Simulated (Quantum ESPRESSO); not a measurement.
**Collinear magnetic orders of CrAgS2 with Quantum ESPRESSO**

Wanted: the moments of CrAgS2 and the energy of each order that was tried.

Calculated with Quantum ESPRESSO 7.5; LDA; plane waves with GBRV 1.5 LDA potentials, no spin-orbit coupling.

The database entry behind the starting cell differs from later determinations by our own check (c about 0.3 % short), so it need not match the best structure at ambient conditions.

## (1) Starting point

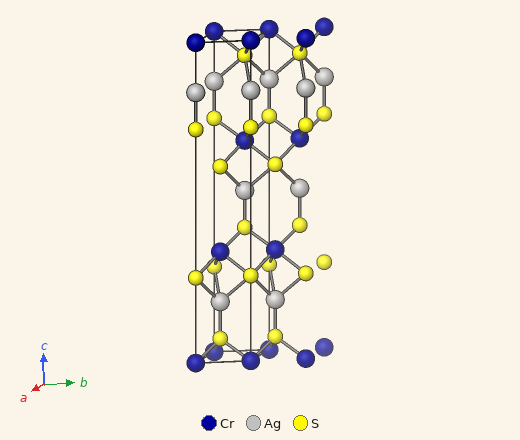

Start, viewed slightly off an axis; chromium blue, silver light grey, sulfur yellow. 1×2×1 cells are drawn. This picture shows the conventional cell, with its axes. Bonds to atoms that aren't drawn are left out. Some periodic images of atoms are drawn too.

The cell comes from the Crystallography Open Database.

## (2) Run 1 (ferro +)

The signs are those of the starting moments on the seeded atoms, the atoms that are given a moment.

pw.in

```
&CONTROL
  calculation = 'scf'
  prefix = 'pwscf'
  outdir = './tmp'
  pseudo_dir = './pseudo'
  disk_io = 'nowf'
/
&SYSTEM
  ibrav = 0
  celldm(1) = 8
  nat = 4
  ntyp = 3
  ecutwfc = 40
  ecutrho = 280
  nbnd = 33
  occupations = 'smearing'
  smearing = 'fd'
  degauss = 0.00367493
  nspin = 2
  starting_magnetization(1) = 0.2143
  starting_magnetization(2) = 0
  starting_magnetization(3) = 0
/
&ELECTRONS
  conv_thr = 8d-09
  electron_maxstep = 150
  mixing_beta = 0.3
/
ATOMIC_SPECIES
Cr     51.9961 cr_lda_v1.5.uspp.F.UPF
Ag    107.8682 ag_lda_v1.4.uspp.F.UPF
S      32.0600 s_lda_v1.4.uspp.F.UPF
CELL_PARAMETERS alat
   0.4130705092666    0.2384863697119    1.6126450316025
  -0.4130705092666    0.2384863697119    1.6126450316025
   0.0000000000000   -0.4769727394473    1.6126450316025
ATOMIC_POSITIONS crystal
Cr      0.0000000000    0.0000000000    0.0000000000
Ag      0.1560000000    0.1560000000    0.1560000000
S       0.2713000000    0.2713000000    0.2713000000
S       0.7341000000    0.7341000000    0.7341000000
K_POINTS automatic
6 6 6 0 0 0
```

Run with:

```
$ OMP_NUM_THREADS=1 mpirun -n 4 pw.x -nk 4 -in pw.in > pw.out
```

What it wrote:

```text
Program PWSCF v.7.5 starts

     Message from routine setup:
     using ibrav=0 with symmetry is DISCOURAGED, use correct ibrav instead

     K-points division:     npool     =       4
     Subspace diagonalization in iterative solution of the eigenvalue problem:

     G-vector sticks info
     --------------------
     sticks:   dense  smooth     PW     G-vecs:    dense   smooth      PW
     Sum        1917    1101    361                38649    16617    3167

     Using Slab Decomposition

     bravais-lattice index     =            0
     lattice parameter (alat)  =       8.0000  a.u.
     unit-cell volume          =     488.0314 (a.u.)^3
     number of atoms/cell      =            4
     number of atomic types    =            3
     number of electrons       =        45.00
     number of Kohn-Sham states=           33
     kinetic-energy cutoff     =      40.0000  Ry
     charge density cutoff     =     280.0000  Ry
     scf convergence threshold =      8.0E-09
     mixing beta               =       0.3000
     number of iterations used =            8  plain     mixing
     Exchange-correlation=  SLA  PZ   NOGX NOGC
                           (   1   1   0   0   0   0   0)

     celldm(1)=   8.000000  celldm(2)=   0.000000  celldm(3)=   0.000000
     celldm(4)=   0.000000  celldm(5)=   0.000000  celldm(6)=   0.000000

     crystal axes: (cart. coord. in units of alat)
               a(1) = (   0.413071   0.238486   1.612645 )
               a(2) = (  -0.413071   0.238486   1.612645 )
               a(3) = (   0.000000  -0.476973   1.612645 )

     reciprocal axes: (cart. coord. in units 2 pi/alat)
               b(1) = (  1.210447  0.698852  0.206700 )
               b(2) = ( -1.210447  0.698852  0.206700 )
               b(3) = (  0.000000 -1.397704  0.206700 )

     PseudoPot. # 1 for Cr read from file:
     cr_lda_v1.5.uspp.F.UPF
     Pseudo is Ultrasoft + core correction, Zval = 14.0
     Generated by new atomic code, or converted to UPF format
     Using radial grid of  857 points,  6 beta functions with:
                l(1) =   0
                l(2) =   0
                l(3) =   1
                l(4) =   1
                l(5) =   2
                l(6) =   2
     Q(r) pseudized with  8 coefficients,  rinner =    0.950   0.950   0.950
                                                       0.950   0.950

     PseudoPot. # 2 for Ag read from file:
     ag_lda_v1.4.uspp.F.UPF
     Pseudo is Ultrasoft + core correction, Zval = 19.0
     Generated by new atomic code, or converted to UPF format
     Using radial grid of  887 points,  6 beta functions with:
                l(1) =   0
                l(2) =   0
                l(3) =   1
                l(4) =   1
                l(5) =   2
                l(6) =   2
     Q(r) pseudized with  6 coefficients,  rinner =    1.300   1.300   1.300
                                                       1.300   1.300

     PseudoPot. # 3 for S  read from file:
     s_lda_v1.4.uspp.F.UPF
     Pseudo is Ultrasoft + core correction, Zval =  6.0
     Generated by new atomic code, or converted to UPF format
     Using radial grid of  907 points,  6 beta functions with:
                l(1) =   0
                l(2) =   0
                l(3) =   1
                l(4) =   1
                l(5) =   2
                l(6) =   2
     Q(r) pseudized with  8 coefficients,  rinner =    1.300   1.300   1.300
                                                       1.300   1.300

     atomic species   valence    mass     pseudopotential
     Cr               14.00    51.99610     Cr( 1.00)
     Ag               19.00   107.86820     Ag( 1.00)
     S                 6.00    32.06000     S ( 1.00)

     Starting magnetic structure
     atomic species   magnetization
     Cr              0.214
     Ag              0.000
     S               0.000

      6 Sym. Ops. (no inversion) found

   Cartesian axes

     site n.     atom                  positions (alat units)
         1        Cr     tau(   1) = (   0.0000000   0.0000000   0.0000000  )
         2        Ag     tau(   2) = (  -0.0000000  -0.0000000   0.7547179  )
         3        S      tau(   3) = (   0.0000000  -0.0000000   1.3125318  )
         4        S      tau(   4) = (   0.0000000  -0.0000000   3.5515282  )

     number of k points=    32  Fermi-Dirac smearing, width (Ry)=  0.0037
                       cart. coord. in units 2pi/alat
        k(    1) = (   0.0000000   0.0000000   0.0000000), wk =   0.0046296
        k(    2) = (   0.0000000  -0.2329507   0.0344500), wk =   0.0277778
        k(    3) = (   0.0000000  -0.4659013   0.0688999), wk =   0.0277778
        k(    4) = (   0.0000000   0.6988520  -0.1033499), wk =   0.0138889
        k(    5) = (  -0.2017412  -0.1164753   0.0688999), wk =   0.0277778
        [... 27 further k-points ...]

     Dense  grid:    38649 G-vectors     FFT dimensions: (  72,  72,  72)

     Smooth grid:    16617 G-vectors     FFT dimensions: (  60,  60,  60)

     Check: negative core charge=   -0.000003
     Generating pointlists ...
     new r_m :   0.2325 (alat units)  1.8597 (a.u.) for type    1
     new r_m :   0.2301 (alat units)  1.8408 (a.u.) for type    2
     new r_m :   0.2301 (alat units)  1.8408 (a.u.) for type    3

     Initial potential from superposition of free atoms

     starting charge      43.4999, renormalised to      45.0000

     negative rho (up, down):  3.959E-04 2.519E-04
     Starting wfcs are   31 randomized atomic wfcs +    2 random wfcs

     Self-consistent Calculation

     iteration #  1     ecut=    40.00 Ry     beta= 0.30
     Davidson diagonalization with overlap
     ethr =  1.00E-02,  avg # of iterations =  5.6

     negative rho (up, down):  1.061E-05 4.496E-06

     total energy              =    -492.44583817 Ry
     estimated scf accuracy    <      60.65988161 Ry

     total magnetization       =     0.34 Bohr mag/cell
     absolute magnetization    =     0.73 Bohr mag/cell

     iteration #  2     ecut=    40.00 Ry     beta= 0.30
     Davidson diagonalization with overlap
     ethr =  1.00E-02,  avg # of iterations =  4.6

     negative rho (up, down):  6.794E-05 6.137E-05

     total energy              =    -516.51351354 Ry
     estimated scf accuracy    <     107.61530651 Ry

     total magnetization       =     0.03 Bohr mag/cell
     absolute magnetization    =     0.11 Bohr mag/cell

     iteration #  3     ecut=    40.00 Ry     beta= 0.30
     Davidson diagonalization with overlap
     ethr =  1.00E-02,  avg # of iterations =  4.4

     negative rho (up, down):  1.114E-04 1.054E-04

     total energy              =    -520.12334541 Ry
     estimated scf accuracy    <      20.60760949 Ry

     total magnetization       =     0.04 Bohr mag/cell
     absolute magnetization    =     0.12 Bohr mag/cell

     [... further iterations left out ...]

     iteration # 16     ecut=    40.00 Ry     beta= 0.30
     Davidson diagonalization with overlap
     ethr =  4.35E-08,  avg # of iterations =  2.2

     negative rho (up, down):  0.000E+00 2.828E-03

     total energy              =    -519.48522167 Ry
     estimated scf accuracy    <       0.00000020 Ry

     total magnetization       =     3.00 Bohr mag/cell
     absolute magnetization    =     3.22 Bohr mag/cell

     iteration # 17     ecut=    40.00 Ry     beta= 0.30
     Davidson diagonalization with overlap
     ethr =  4.48E-10,  avg # of iterations =  5.9

     negative rho (up, down):  0.000E+00 2.827E-03

     total energy              =    -519.48522199 Ry
     estimated scf accuracy    <       0.00000005 Ry

     total magnetization       =     3.00 Bohr mag/cell
     absolute magnetization    =     3.22 Bohr mag/cell

     iteration # 18     ecut=    40.00 Ry     beta= 0.30
     Davidson diagonalization with overlap
     ethr =  1.18E-10,  avg # of iterations =  2.0

     negative rho (up, down):  0.000E+00 2.827E-03

     total energy              =    -519.48522200 Ry
     estimated scf accuracy    <       0.00000003 Ry

     total magnetization       =     3.00 Bohr mag/cell
     absolute magnetization    =     3.22 Bohr mag/cell

     iteration # 19     ecut=    40.00 Ry     beta= 0.30
     Davidson diagonalization with overlap
     ethr =  5.88E-11,  avg # of iterations =  1.9

     negative rho (up, down):  0.000E+00 2.827E-03

     Magnetic moment per site  (integrated on atomic sphere of radius R)
     atom   1 (R=0.232)  charge= 11.8724  magn=  2.6476
     atom   2 (R=0.230)  charge= 16.3907  magn=  0.0103
     atom   3 (R=0.230)  charge=  3.9979  magn= -0.0521
     atom   4 (R=0.230)  charge=  3.9703  magn= -0.0142

     End of self-consistent calculation

     [... lines left out ...]
     the Fermi energy is    10.2874 ev

!    total energy              =    -519.48522201 Ry
     estimated scf accuracy    <          4.4E-10 Ry
     smearing contrib. (-TS)   =      -0.00004250 Ry
     internal energy E=F+TS    =    -519.48517951 Ry

     The total energy is F=E-TS. E is the sum of the following terms:
     one-electron contribution =    -284.42013558 Ry
     hartree contribution      =     158.34146470 Ry
     xc contribution           =     -67.68711898 Ry
     ewald contribution        =    -325.71938966 Ry

     total magnetization       =     3.00 Bohr mag/cell
     absolute magnetization    =     3.22 Bohr mag/cell

     convergence has been achieved in  19 iterations

=------------------------------------------------------------------------------=
   JOB DONE.
=------------------------------------------------------------------------------=
```

It took 93 s on 4 MPI ranks of Arm Neoverse V2, shared host; peak memory 0.57 GiB.

Spin moment in the atom's sphere by atom:

| atom | spin moment in the atom's sphere (μB) |
| --- | --- |
| Cr1 | 2.65 |
| Ag2 | 0.01 |
| S3 | -0.05 |
| S4 | -0.01 |

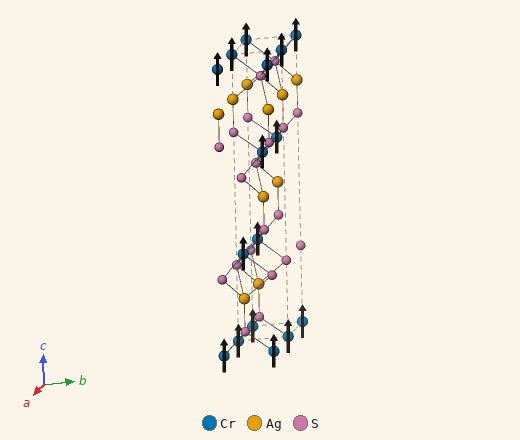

Spin moment in the atom's sphere as arrows, the longest 2.65 μB. Up and down stand for the sign. Arrows give size and sign along the axis of quantisation, drawn up and down the page. Bonds to atoms that aren't drawn are left out. 2×1×1 conventional cells are drawn. Some periodic images of atoms are drawn too.

This step gave:

```yaml
smearing_term_ts: 5.78e-4 eV
magnetization: 2.998 μB
absolute_magnetization: 3.223 μB
final_state: ferromagnetic
```

(Part 1 of 2 ends here.)

[Logs and program files are shortened in this print: banners, set-up blocks, solver, clock and traceback lines can be left out without a mark of their own.]

[Logs are printed without paths, hosts, clocks, repeated set-up lines and the standing remarks that a program may print on its own settings, such as how far it seeks lower states.]

[Hosts, paths, dates, database ids (printed as entryN), source tags and the programs' standing remarks are cut or masked in the printed files.]

[Where a cell is said to come from a database of computed structures, the database is the Materials Project.]
